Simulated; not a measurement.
**Cl₃HOZr: one molecule under many settings**

Aim: run Cl₃HOZr under a spread of inputs, and see what each costs and gives.

Program: an electronic-structure code, Gaussian basis. Level of theory: the settings change from run to run. These are calculated values, not measurements.

1 further run of the same task is left out (for a known fault of the program). Runs told in other sessions of the task aren't counted.

## Step 1: The geometry

The structure was relaxed beforehand with PBE0-D4 in a triple-zeta def2 set. Zr takes a core potential in def2 sets; no spin-orbit term is included.

SMILES `[OH][Zr]([Cl])([Cl])[Cl]`, 6 atoms, charge 0, spin multiplicity 1.

Atoms are counted from 1 here; the program's logs count them from 0.

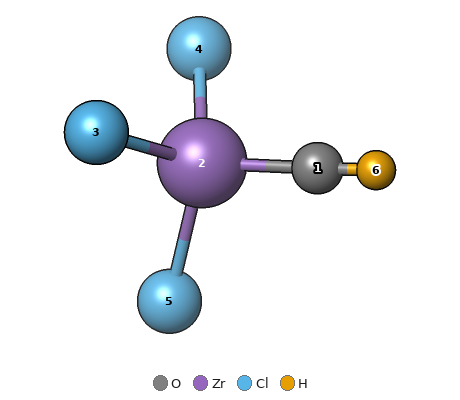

The structure; oxygen grey, zirconium purple, chlorine blue, hydrogen amber; atoms are numbered from 1 in the order of the file.

## Step 2: wB97X-V/def2-SVPD

Options: charge +1, multiplicity 2, restricted open-shell orbitals, a point charge of 1.00 e beside it.

Contents of in.yaml:

```yaml
crystal:
  periodic: [false, false, false]
  atoms:
    - {symbol: O, position_ang: [-0.512580, 0.298608, 1.339557]}
    - {symbol: Zr, position_ang: [0.148133, -0.092340, -0.374834]}
    - {symbol: Cl, position_ang: [2.028539, -1.464189, -0.177495]}
    - {symbol: Cl, position_ang: [-1.507032, -1.193056, -1.601970]}
    - {symbol: Cl, position_ang: [0.732194, 1.900645, -1.444522]}
    - {symbol: H, position_ang: [-0.847154, 0.486431, 2.213162]}
basis:
  gaussian: {orbitals: def2-SVPD, point_charges: [{charge: 1.00, position_ang: [6.519, 0.303, 0.676]}]}
total_charge: 1
magnetization: {spin_polarized: false, initial_magnetization: 1}
hamiltonian: {xc: {name: wB97X-V}}
output: {forces: true}
```

Run with:

```sh
dft run in.yaml --threads 4 --pin off --events-out ev --progress --plain --max-ram 10444MiB
```

Output, cut to the lines that bear on the results:

```text
Functional definition: wB97X-V
  name "wB97X-V"
  cite "Mardirossian & Head-Gordon, Phys. Chem. Chem. Phys. 16, 9904 (2014) doi:10.1039/C3CP54374A"
  cite "Becke, J. Chem. Phys. 107, 8554 (1997) doi:10.1063/1.475007"
  cite "Vydrov & Van Voorhis, J. Chem. Phys. 133, 244103 (2010) doi:10.1063/1.3521275"
[...]
      + integral(e_c_pw_opposite_spin*poly(b97_u_opposite, cos0, cos1)) + vv10(b, c)
1354 factors; integrals over basis functions are off by at most 9.8e-4 eV
438 factors; integrals over basis functions are off by at most 2.2e-5 eV
[...]
mean field -40886.54577293 eV, -1502.5528432591 hartree, gradient 5.3e-6 eV, S^2 0.750000; 6 other end points of the search recorded, 0 dependent functions left out
[...]
reference -40886.54576993 eV, -1502.5528431488 hartree; 36, 35 occupied and 110, 111 virtual orbitals, 1354 factors
Total energy: -40886.54576993 eV, -1502.5528431488 hartree
Atom 0 at    -0.512580     0.298608     1.339557 Å, force     0.404119    -0.428552    -1.457339 eV/Å
Atom 1 at     0.148133    -0.092340    -0.374834 Å, force     1.906221     1.444900     2.559114 eV/Å
Atom 2 at     2.028539    -1.464189    -0.177495 Å, force    -0.254632     0.116295    -0.088427 eV/Å
Atom 3 at    -1.507032    -1.193056    -1.601970 Å, force    -1.817570    -1.065570    -1.487889 eV/Å
Atom 4 at     0.732194     1.900645    -1.444522 Å, force    -0.239096    -0.226089    -0.149985 eV/Å
Atom 5 at    -0.847154     0.486431     2.213162 Å, force    -0.217688     0.156755     0.591267 eV/Å
Dipole moment:    -1.150497    -0.133067     0.010690 e Å
```

Wall time 21 s (4 threads of AMD EPYC 9R45, shared host); peak memory 1 GiB.

Largest force 3.503 eV/Å.

## Step 3: wB97X/def2-mTZVP

Set apart from the defaults: relativity set to scalar.

Changes to in.yaml since step 2:

```diff
@@ -10,6 +10,4 @@
 basis:
-  gaussian: {orbitals: def2-SVPD, point_charges: [{charge: 1.00, position_ang: [6.519, 0.303, 0.676]}]}
-total_charge: 1
-magnetization: {spin_polarized: false, initial_magnetization: 1}
-hamiltonian: {xc: {name: wB97X-V}}
+  gaussian: {orbitals: def2-mTZVP}
+hamiltonian: {xc: {name: wB97X}, pseudopotentials: {relativity: scalar}}
 output: {forces: true}
```

The command is unchanged.

Output, cut to the lines that bear on the results:

```text
Functional definition: wB97X
  name "wB97X"
  cite "Chai & Head-Gordon, J. Chem. Phys. 128, 084106 (2008) doi:10.1063/1.2834918"
  cite "Becke, J. Chem. Phys. 107, 8554 (1997) doi:10.1063/1.475007"
[...]
  # The coefficients of nought are those of the uniform gas.
[...]
      + exact_x_lr(omega)
[...]
      + integral(e_c_pw_opposite_spin*poly(b97_u_opposite, 1, cos1, cos2, cos3, cos4))
1191 factors; integrals over basis functions are off by at most 9.3e-4 eV
341 factors; integrals over basis functions are off by at most 1.0e-5 eV
[...]
mean field -41024.08705297 eV, -1507.6073920716 hartree, gradient 6.3e-5 eV, S^2 0.000000; 0 other end points of the search recorded, 0 dependent functions left out
[...]
reference -41024.08700276 eV, -1507.6073902265 hartree; 36, 36 occupied and 90, 90 virtual orbitals, 1191 factors
Total energy: -41024.08700276 eV, -1507.6073902265 hartree
Relativity: scalar
Atom 0 at    -0.512580     0.298608     1.339557 Å, force    -0.057758     0.038605     0.147403 eV/Å
Atom 1 at     0.148133    -0.092340    -0.374834 Å, force     0.038390    -0.023581    -0.099100 eV/Å
Atom 2 at     2.028539    -1.464189    -0.177495 Å, force     0.210449    -0.153532     0.022711 eV/Å
Atom 3 at    -1.507032    -1.193056    -1.601970 Å, force    -0.185652    -0.123071    -0.136824 eV/Å
Atom 4 at     0.732194     1.900645    -1.444522 Å, force     0.065085     0.223396    -0.119075 eV/Å
Atom 5 at    -0.847154     0.486431     2.213162 Å, force    -0.070513     0.038184     0.184885 eV/Å
Dipole moment:    -0.233693     0.134536     0.608403 e Å
```

It took 2.6 s on 4 threads of AMD EPYC 9R45, shared host.

Largest force 0.261 eV/Å, dipole 3.20 D.

## Step 4: SPW92/def2-SVP

This run has unrestricted orbitals, relativity set to none.

Changes to in.yaml since step 3:

```diff
@@ -10,4 +10,4 @@
 basis:
-  gaussian: {orbitals: def2-mTZVP}
-hamiltonian: {xc: {name: wB97X}, pseudopotentials: {relativity: scalar}}
-output: {forces: true}
+  gaussian: {orbitals: def2-SVP}
+magnetization: {spin_polarized: true, initial_magnetization: 0}
+hamiltonian: {xc: {name: SPW92}, pseudopotentials: {relativity: none}}
```

Launched as before.

Output:

```text
Functional definition: SPW92
  name "SPW92"
  cite "Dirac, Proc. Camb. Phil. Soc. 26, 376 (1930) doi:10.1017/S0305004100016108"
  cite "Slater, Phys. Rev. 81, 385 (1951) doi:10.1103/PhysRev.81.385"
  cite "Perdew & Wang, Phys. Rev. B 45, 13244 (1992) doi:10.1103/PhysRevB.45.13244"
  exchange = slater_x
  correlation = pw_c
1064 factors; their error is unknown
mean field evaluation 1: about -40761.5039 eV, gradient 4.3e1 eV
mean field evaluation 2: about -40666.3902 eV, gradient 1.4e2 eV
mean field evaluation 4: about -40766.5608 eV, gradient 1.7e1 eV
mean field evaluation 8: about -40768.0575 eV, gradient 8.8e-2 eV
mean field evaluation 16: about -40768.0113 eV, gradient 1.2e-5 eV
mean field -40768.01126163 eV, -1498.1967803145 hartree, gradient 1.2e-5 eV, S^2 0.000000; 0 other end points of the search recorded, 0 dependent functions left out
reference -40768.01133980 eV, -1498.1967831870 hartree; 36, 36 occupied and 68, 68 virtual orbitals, 1064 factors
Total energy: -40768.01133980 eV, -1498.1967831870 hartree
```

Run time: 0.45 s. Hardware: 4 threads of AMD EPYC 9R45, shared host.

⟨S²⟩ 0.000.

## Step 5: rPW86-PBE/def2-TZVPD

This run has multiplicity 3, atoms shaken by 0.15 Å, D3(BJ) dispersion, the search for lower states set to light.

Contents of in.yaml:

```yaml
crystal:
  periodic: [false, false, false]
  atoms:
    - {symbol: O, position_ang: [-0.537840, 0.168676, 1.095511]}
    - {symbol: Zr, position_ang: [0.324193, -0.032027, -0.673831]}
    - {symbol: Cl, position_ang: [1.939477, -1.507500, 0.032798]}
    - {symbol: Cl, position_ang: [-1.387058, -0.865490, -1.675259]}
    - {symbol: Cl, position_ang: [0.616125, 1.813317, -1.337167]}
    - {symbol: H, position_ang: [-0.866965, 0.613081, 2.338181]}
basis:
  gaussian: {orbitals: def2-TZVPD}
magnetization: {spin_polarized: true, initial_magnetization: 2}
hamiltonian: {xc: {name: rPW86-PBE}, dispersion: d3bj}
scf: {lower_state_search: light}
output: {forces: true}
```

Same command.

Output, cut to the lines that bear on the results:

```text
Functional definition: rPW86-PBE
  name "rPW86-PBE"
  cite "Murray, Lee & Langreth, J. Chem. Theory Comput. 5, 2754 (2009) doi:10.1021/ct900365q"
  cite "Perdew, Burke & Ernzerhof, Phys. Rev. Lett. 77, 3865 (1996) doi:10.1103/PhysRevLett.77.3865"
  parent pbe
[...]
1396 factors; their error is unknown
[...]
mean field -40951.71032134 eV, -1504.9475962430 hartree, gradient 2.9e-6 eV, S^2 2.006288; 6 other end points of the search recorded, 0 dependent functions left out
[...]
reference -40951.71049106 eV, -1504.9476024800 hartree; 37, 35 occupied and 190, 192 virtual orbitals, 1396 factors
Total energy: -40951.93157898 eV, -1504.9557273112 hartree
Atom 0 at    -0.537840     0.168676     1.095511 Å, force    -0.416731     0.297419     1.047585 eV/Å
Atom 1 at     0.324193    -0.032027    -0.673831 Å, force     0.708206    -8.710946     4.593538 eV/Å
Atom 2 at     1.939477    -1.507500     0.032798 Å, force     1.502314    -1.105530     0.604466 eV/Å
Atom 3 at    -1.387058    -0.865490    -1.675259 Å, force    -3.782215    -1.901215    -2.517896 eV/Å
Atom 4 at     0.616125     1.813317    -1.337167 Å, force     1.974989    11.393306    -4.032199 eV/Å
Atom 5 at    -0.866965     0.613081     2.338181 Å, force     0.013436     0.026966     0.304505 eV/Å
Dipole moment:     0.203680     0.104014    -0.516135 e Å
```

It took 16 s on 4 threads of AMD EPYC 9R45, shared host; peak memory 0.78 GiB.

Largest force 12.246 eV/Å, dipole 2.71 D, ⟨S²⟩ 2.006.

## Step 6: SPW92/x2c-TZVPPall

Options: multiplicity 3.

Contents of in.yaml:

```yaml
crystal:
  periodic: [false, false, false]
  atoms:
    - {symbol: O, position_ang: [-0.512580, 0.298608, 1.339557]}
    - {symbol: Zr, position_ang: [0.148133, -0.092340, -0.374834]}
    - {symbol: Cl, position_ang: [2.028539, -1.464189, -0.177495]}
    - {symbol: Cl, position_ang: [-1.507032, -1.193056, -1.601970]}
    - {symbol: Cl, position_ang: [0.732194, 1.900645, -1.444522]}
    - {symbol: H, position_ang: [-0.847154, 0.486431, 2.213162]}
basis:
  gaussian: {orbitals: x2c-TZVPPall}
magnetization: {spin_polarized: true, initial_magnetization: 2}
hamiltonian: {xc: {name: SPW92}}
```

Launched as before.

Output, cut to the lines that bear on the results:

```text
Functional definition: SPW92
  name "SPW92"
  cite "Dirac, Proc. Camb. Phil. Soc. 26, 376 (1930) doi:10.1017/S0305004100016108"
  cite "Slater, Phys. Rev. 81, 385 (1951) doi:10.1103/PhysRev.81.385"
  cite "Perdew & Wang, Phys. Rev. B 45, 13244 (1992) doi:10.1103/PhysRevB.45.13244"
[...]
1640 factors; their error is unknown
[...]
mean field -137414.58771768 eV, -5049.8929556720 hartree, gradient 2.6e-6 eV, S^2 2.001343; 10 other end points of the search recorded, 0 dependent functions left out
reference -137414.58778336 eV, -5049.8929580856 hartree; 51, 49 occupied and 199, 201 virtual orbitals, 1640 factors
Total energy: -137414.58778336 eV, -5049.8929580856 hartree
Relativity: scalar
```

Run time: 22 s. Hardware: 4 threads of AMD EPYC 9R45, shared host; peak memory 1.1 GiB.

⟨S²⟩ 2.001.

## Step 7: SVWN5/def2-SVPD

Options: atoms shaken by 0.08 Å, high accuracy.

Contents of in.yaml:

```yaml
crystal:
  periodic: [false, false, false]
  atoms:
    - {symbol: O, position_ang: [-0.513887, 0.368478, 1.262808]}
    - {symbol: Zr, position_ang: [0.135371, -0.155808, -0.295767]}
    - {symbol: Cl, position_ang: [2.029251, -1.526722, -0.155963]}
    - {symbol: Cl, position_ang: [-1.476369, -1.169391, -1.512543]}
    - {symbol: Cl, position_ang: [0.643074, 1.882433, -1.403261]}
    - {symbol: H, position_ang: [-0.708724, 0.411891, 2.255577]}
basis:
  gaussian: {orbitals: def2-SVPD}
hamiltonian: {xc: {name: SVWN5}}
accuracy: high
```

Launched as before.

Output:

```text
Functional definition: SVWN5
  name "SVWN5"
  cite "Dirac, Proc. Camb. Phil. Soc. 26, 376 (1930) doi:10.1017/S0305004100016108"
  cite "Slater, Phys. Rev. 81, 385 (1951) doi:10.1103/PhysRev.81.385"
  cite "Vosko, Wilk & Nusair, Can. J. Phys. 58, 1200 (1980) doi:10.1139/p80-159"
  exchange = slater_x
  correlation = vwn5_c
2765 factors; integrals over basis functions are off by at most 3.0e-9 eV
mean field evaluation 1: about -40760.9817 eV, gradient 6.6e1 eV
mean field evaluation 2: about -40689.8661 eV, gradient 1.9e2 eV
mean field evaluation 4: about -40768.2107 eV, gradient 1.6e1 eV
mean field evaluation 8: about -40768.9438 eV, gradient 4.7e-1 eV
mean field evaluation 16: about -40768.9443 eV, gradient 1.9e-4 eV
mean field -40768.94429487 eV, -1498.2310686534 hartree, gradient 3.0e-8 eV, S^2 0.000000; 0 other end points of the search recorded, 0 dependent functions left out
reference -40768.94429975 eV, -1498.2310688327 hartree; 36, 36 occupied and 110, 110 virtual orbitals, 2765 factors
Total energy: -40768.94429975 eV, -1498.2310688327 hartree
```

Wall time 1.6 s (4 threads of AMD EPYC 9R45, shared host); peak memory 0.54 GiB.

## Step 8: B2PLYP/def2-SVPD

Contents of in.yaml:

```yaml
crystal:
  periodic: [false, false, false]
  atoms:
    - {symbol: O, position_ang: [-0.512580, 0.298608, 1.339557]}
    - {symbol: Zr, position_ang: [0.148133, -0.092340, -0.374834]}
    - {symbol: Cl, position_ang: [2.028539, -1.464189, -0.177495]}
    - {symbol: Cl, position_ang: [-1.507032, -1.193056, -1.601970]}
    - {symbol: Cl, position_ang: [0.732194, 1.900645, -1.444522]}
    - {symbol: H, position_ang: [-0.847154, 0.486431, 2.213162]}
basis:
  gaussian: {orbitals: def2-SVPD}
hamiltonian: {xc: {name: B2PLYP}}
output: {forces: true}
```

Same command.

Output, cut to the lines that bear on the results:

```text
Functional definition: B2PLYP
  name "B2PLYP"
  cite "Grimme, J. Chem. Phys. 124, 034108 (2006) doi:10.1063/1.2148954"
  cite "Becke, Phys. Rev. A 38, 3098 (1988) doi:10.1103/PhysRevA.38.3098"
  cite "Lee, Yang & Parr, Phys. Rev. B 37, 785 (1988) doi:10.1103/PhysRevB.37.785"
[...]
1354 factors; integrals over basis functions are off by at most 9.8e-4 eV
[...]
mean field -40883.26595296 eV, -1502.4323120984 hartree, gradient 3.6e-6 eV, S^2 0.000000; 0 other end points of the search recorded, 0 dependent functions left out
16 core orbitals not correlated: weight in the atoms' cores, before any rotation towards them, 1.000 or more for the frozen orbitals, at most 0.000 for the correlated occupied ones
reference -40883.26613177 eV, -1502.4323186696 hartree; 20, 20 occupied and 110, 110 virtual orbitals, 1354 factors
second order -30.10966814 eV of doubles, -0.00000000 eV of singles
[...]
Total energy: -40891.39574217 eV, -1502.7310763412 hartree
Atom 0 at    -0.512580     0.298608     1.339557 Å, force    -0.119145     0.066860     0.311057 eV/Å
Atom 1 at     0.148133    -0.092340    -0.374834 Å, force     0.086159    -0.048901    -0.225137 eV/Å
Atom 2 at     2.028539    -1.464189    -0.177495 Å, force     0.318334    -0.232622     0.042164 eV/Å
Atom 3 at    -1.507032    -1.193056    -1.601970 Å, force    -0.286226    -0.186201    -0.201240 eV/Å
Atom 4 at     0.732194     1.900645    -1.444522 Å, force     0.096524     0.342649    -0.174138 eV/Å
Atom 5 at    -0.847154     0.486431     2.213162 Å, force    -0.095646     0.058214     0.247295 eV/Å
Dipole moment:    -0.216252     0.124283     0.563110 e Å
```

Run time: 3.5 s. Hardware: 4 threads of AMD EPYC 9R45, shared host; peak memory 0.56 GiB.

Largest force 0.397 eV/Å, dipole 2.96 D.

## Step 9: CCSD/def2-TZVP

This run has density fitting with def2-universal-jkfit.

Changes to in.yaml since step 8:

```diff
@@ -10,4 +10,4 @@
 basis:
-  gaussian: {orbitals: def2-SVPD}
-hamiltonian: {xc: {name: B2PLYP}}
-output: {forces: true}
+  gaussian: {orbitals: def2-TZVP, fitting: {mean_field: def2-universal-jkfit}}
+hamiltonian: {xc: {name: HF}}
+correlation: {method: ccsd}
```

Launched as before.

Output, cut to the lines that bear on the results:

```text
Functional definition: HF
  name "HF"
  cite "Fock, Z. Phys. 61, 126 (1930) doi:10.1007/BF01340294"
  parent pbe
[...]
734 factors; integrals over basis functions are off by at most 9.2e-1 eV
[...]
mean field -40840.92567005 eV, -1500.8763354006 hartree, gradient 1.1e-6 eV, S^2 0.000000; 0 other end points of the search recorded, 0 dependent functions left out
16 core orbitals not correlated: weight in the atoms' cores, before any rotation towards them, 1.000 or more for the frozen orbitals, at most 0.000 for the correlated occupied ones
reference -40840.92567005 eV, -1500.8763354006 hartree; 20, 20 occupied and 152, 152 virtual orbitals, 734 factors
second order -29.94739850 eV of doubles, -0.00000000 eV of singles
cycle   1  -30.12754687 eV  change   -1.8e-1 eV  update   1.5e-1
[...]
cycle  10  -30.97493272 eV  change   -8.4e-6 eV  update   1.2e-5
Total energy: -40871.90060277 eV, -1502.0146431824 hartree
```

It took 8 s on 4 threads of AMD EPYC 9R45, shared host; peak memory 1.9 GiB.

T1 0.014.

## Step 10: The runs in one table

```tsv
level	charge	multiplicity	geometry	functions	energy (eV)	time
wB97X-V/def2-SVPD	1	2	relaxed, point charge	146	-40886.546	21 s
wB97X/def2-mTZVP	0	1	relaxed	126	-41024.087	2.6 s
SPW92/def2-SVP	0	1	relaxed	104	-40768.011	0.45 s
rPW86-PBE/def2-TZVPD	0	3	shaken	227	-40951.932	16 s
SPW92/x2c-TZVPPall	0	3	relaxed	250	-137414.588	22 s
SVWN5/def2-SVPD	0	1	shaken	146	-40768.944	1.6 s
B2PLYP/def2-SVPD	0	1	relaxed	146	-40891.396	3.5 s
CCSD/def2-TZVP	0	1	relaxed	188	-40871.901	8 s
```

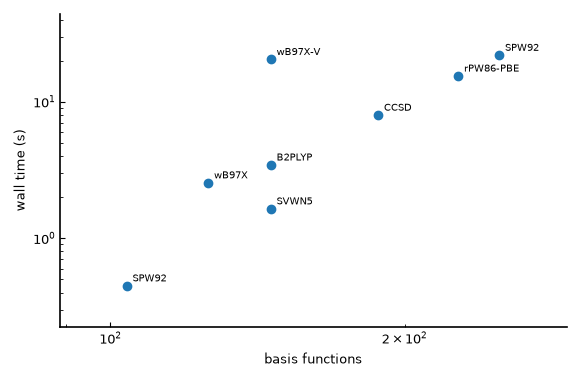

Wall time against the number of basis functions (shared host).

## Step 11: What came out

| quantity | value |
| --- | --- |
| runs | 8 |
| quickest | SPW92/def2-SVP, 0.45 s |
| slowest | SPW92/x2c-TZVPPall, 22 s |
| spread of total energies, same state and geometry | 256.1 eV |
| dipole, same state and geometry | 2.96 to 3.20 D |

What this shows: SPW92/x2c-TZVPPall took 49 times as long as SPW92/def2-SVP. The jobs differ in tasks and options as well as level. Total energies at one charge and spin differ by 256 eV between levels, so only differences within one level mean anything. Some of these runs are scalar-relativistic and others not, which shifts the totals of all-electron atoms past neon by several eV an atom and more; core potentials, where a basis has them, take the core out of the total altogether. At the PBE0-D4/def2-TZVP geometry and in the same state, the sound runs without point charges leave forces up to 0.40 eV/Å (B2PLYP/def2-SVPD).
